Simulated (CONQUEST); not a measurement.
**Single-point calculation of Ta**

Ta (Im-3m, 2 atoms in the cell), computed with Kohn-Sham DFT of a periodic cell, PBE, PseudoDojo NC PBE, no spin polarisation (CONQUEST 1.3).

The structure derives from an entry of the Crystallography Open Database.

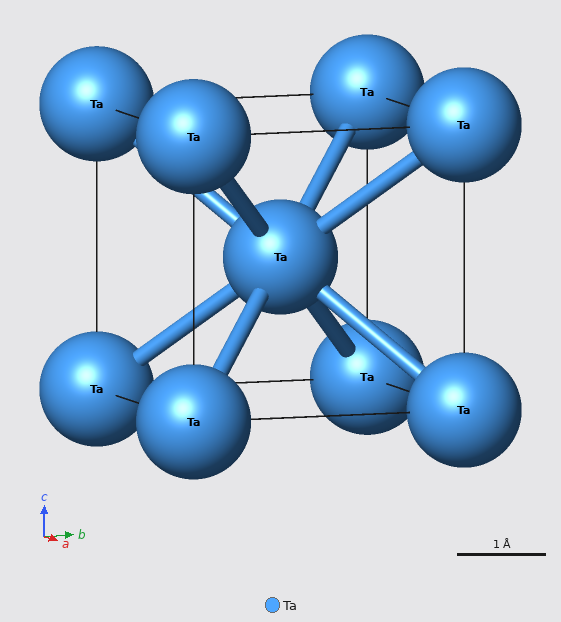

**Figure 1.** The structure (ball-and-stick view of the cell of the calculation, seen slightly off an axis). An atom can appear more than once, as a periodic image.

**Input**
```
IO.Title Ta
IO.Coordinates coords.dat
IO.FractionalAtomicCoords T
IO.Iprint 2
IO.Iprint_init 1
General.NumberOfSpecies 1
General.PseudopotentialType hamann
AtomMove.TypeOfRun static
AtomMove.FullStress T
Grid.GridCutoff 120
DM.SolutionMethod diagon
Diag.MPMesh T
Diag.GammaCentred T
Diag.MPMeshX 6
Diag.MPMeshY 6
Diag.MPMeshZ 6
Diag.kT 0.00183747
minE.SCTolerance 1e-6
SC.MaxIters 100
IO.AtomChargeOutput T
%block ChemicalSpeciesLabel
1 180.950 Ta
%endblock
```

Launch command:
```bash
OMP_NUM_THREADS=1 Conquest
```

**The program's output**
```
Simulation cell dimensions:     6.2409 a0 x     6.2409 a0 x     6.2409 a0

      Atomic coordinates (a0)
         Atom         X         Y         Z  Species
            1    0.0000    0.0000    0.0000        1
            2    3.1205    3.1205    3.1205        1

         Monkhorst-Pack mesh:   6 x   6 x   6 gamma-centred
        This calculation includes non-local pseudopotentials,
         with a maximum core radius of      7.79231071

    Job title: Ta
    Job to be run: static calculation

    Ground state search:
      Support functions represented with PAO basis
      1:1 PAO to SF mapping
      Non-spin-polarised electrons
      Solving for the K matrix using diagonalisation
      Using Fermi-Dirac smearing

    Integration grid size:     32 x   32 x   32

    Integration grid spacing:  0.195 a0 x 0.195 a0 x 0.195 a0

    Number of species:  1
    --------------------------------------------------------
    |   #  mass (au)  Charge (e)  SF Rad (a0)  NSF  Label  |
    --------------------------------------------------------
    |   1    180.950      13.000        7.996   13  Ta     |
    --------------------------------------------------------
          SCF tolerance:                 0.00000100
          SCF iterations:               100

    The functional used will be GGA PBE96

           radial cut-off to be used is taken to be max PAO cut-off radius for this species:    7.792311

           greatest ang. mom. for making density from PAOs:  2
    Minimum blocs/proc is      512. Maximum blocs/proc is      512
    set_atom_dens: In set_atomic_density, electrons :      26.000000000000
 matrix_size & matrix_size_padH =           26          26

    Screened ion int: energy:     -89.522970367820 Ha

    new_SC_potl: Starting.  Tolerance:  0.10000E-05

    PulayMixSC: Starting Pulay mixing, A_up =  0.500 A_dn =  0.500
    PulayMixSC: Spin non-polarised calculation.
          Harris-Foulkes Energy            :      -130.180473864341593 Ha
          GroundState Energy (E-(1/2)TS)   :      -130.181149853338582 Ha
          Free Energy (E-TS)               :      -130.181825842335542 Ha
          DFT Total Energy                 :      -130.170809624242480 Ha
          Total number of electrons        :        25.999999999999229
    PulayMixSC: Pulay iteration     1 residual:              0.21435E-02
          Harris-Foulkes Energy            :      -130.174120205220731 Ha
          GroundState Energy (E-(1/2)TS)   :      -130.174813872877962 Ha
          Free Energy (E-TS)               :      -130.175507540535165 Ha
          DFT Total Energy                 :      -130.173148131172411 Ha
          Total number of electrons        :        26.000009741218687
    PulayMixSC: Pulay iteration     2 residual:              0.89054E-03
          Harris-Foulkes Energy            :      -130.173413553778829 Ha
          GroundState Energy (E-(1/2)TS)   :      -130.174122813436895 Ha
          Free Energy (E-TS)               :      -130.174832073094990 Ha
          DFT Total Energy                 :      -130.173409040457670 Ha
          Total number of electrons        :        26.000018747107347
    PulayMixSC: Pulay iteration     3 residual:              0.18328E-03
          Harris-Foulkes Energy            :      -130.173415319382968 Ha
          GroundState Energy (E-(1/2)TS)   :      -130.174122686389069 Ha
          Free Energy (E-TS)               :      -130.174830053395169 Ha
          DFT Total Energy                 :      -130.173415197137984 Ha
          Total number of electrons        :        26.000021539278951
    PulayMixSC: Pulay iteration     4 residual:              0.65600E-05
          Harris-Foulkes Energy            :      -130.173415604870854 Ha
          GroundState Energy (E-(1/2)TS)   :      -130.174123155059135 Ha
          Free Energy (E-TS)               :      -130.174830705247388 Ha
          DFT Total Energy                 :      -130.173415604778228 Ha
          Total number of electrons        :        26.000021065796016
    PulayMixSC: Pulay iteration     5 residual:              0.45493E-06
    PulayMixSC: Reached SCF tolerance of  0.45493E-06 after      5 iterations
      | Number of electrons      =        26.000021
      |* band energy as 2Tr[K.H] =       -32.112214080100188 Ha
      |  screened ion-ion energy =       -89.522970367820491 Ha
      |  Ha correction           =         0.666269262810106 Ha
      |  XC correction           =        -9.204496794745122 Ha
      | GS Energy as E-(1/2)TS   =      -130.174123155059135 Ha
      | Free Energy as E-TS      =      -130.174830705247388 Ha
      |* Harris-Foulkes energy   =      -130.173415604870854 Ha
      |* DFT total energy        =      -130.173415604778228 Ha
      |  estimated accuracy      =        -0.000000000092626 Ha

    force: Forces on atoms (Ha/a0)
    force:  Atom   X              Y              Z
    force:     1   0.0000000000   0.0000000000   0.0000000000
    force:     2  -0.0000000000  -0.0000000000   0.0000000000

    force: Maximum force :        0.00000000(Ha/a0) on atom         1 in z direction
    force: Force Residual:        0.00000000 Ha/a0
    force: Total stress:         -7.86760319     0.00000000     0.00000000 GPa
                             0.00000000    -7.86760319     0.00000000
                             0.00000000     0.00000000    -7.86760319
    force: Average pressure:      7.86760319 GPa

    force: Finished force
    get_E_and_F: Change in energy during last step of electronic optimisation: -0.28549E-06

    BIBLIOGRAPHY: Please consider citing the following references in the conquest.bib file

    CONQUEST:         Bowler2002pt, Miyazaki2004, Nakata2020
    Basis:            Bowler2019
    DM:               Bowler:2006xr
    Pseudopotentials: Hamann2013, Bowler2019
    XC functional:    Perdew1996
```

**Results in brief**

| quantity | value |
| --- | --- |
| outcome | converged |
| space group (tolerance 0.01 Å) | Im-3m (229) |
| electrons treated | 26 |
| free energy | −3542.2376 eV |
| gap on the k-point mesh | none (metallic) |
| pressure | 7.87 GPa |
| largest force (length of the vector) | under 0.001 eV/Å |
| hardware | 1 thread of Intel Xeon (Sapphire Rapids), 32 GiB of memory available, shared host |
| wall time | 17 s |
| peak memory | 0.32 GiB |

**Remarks**

Points of doubt noted for this run: small atomic basis. Spin–orbit coupling is left out, which matters for Ta. The cell is under a pressure of 7.9 GPa at this level, so it is not at its equilibrium volume.
